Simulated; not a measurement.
# ε₂ of AlN by PBE, r²SCAN and PBEsol

AlN (space group F4̄3m, No. 216), with a = 4.368 Å. The same cell was run with PBE, r²SCAN and PBEsol on 12 × 12 × 12 k-points, from independent transitions between the bands. The plot shows ε₂.

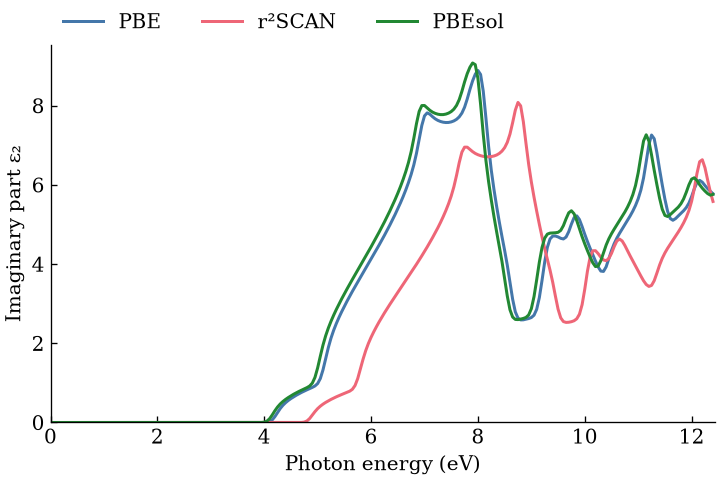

| functional | smallest vertical gap (eV) | ε∞ | one peak of ε₂ (eV) |
| --- | --- | --- | --- |
| PBE | 4.19 | 4.73 | 8.0 |
| r²SCAN | 4.85 | 4.25 | 8.8 |
| PBEsol | 4.12 | 4.83 | 7.9 |

r²SCAN opens the widest vertical gap, 4.85 eV, 0.73 eV more than PBEsol, and has the lowest ε∞. Small bumps can be left over from the k-mesh. Excitons are missing, so measured absorption is stronger near its onset. Local fields are left out. With PBE the smallest gap of all, 3.51 eV on the mesh, is indirect; the weak absorption that sets in there needs phonons and is missing here. All of these functionals as a rule give too small a gap.

This is not the usual form of AlN, which has the space group P6₃mc.

Values given without a source come from calculations.

What the underlying runs cost (SCF and optical response, AlN, 2 atoms, k-mesh 9×9×9, dense mesh 12×12×12), all on 4 threads of Arm Neoverse V2, shared host:

| level | cutoff | wall time |
| --- | --- | --- |
| PBE | 420 eV | 3.3 s |
| r2SCAN | 500 eV | 4.1 s |
| PBEsol | 420 eV | 2.9 s |
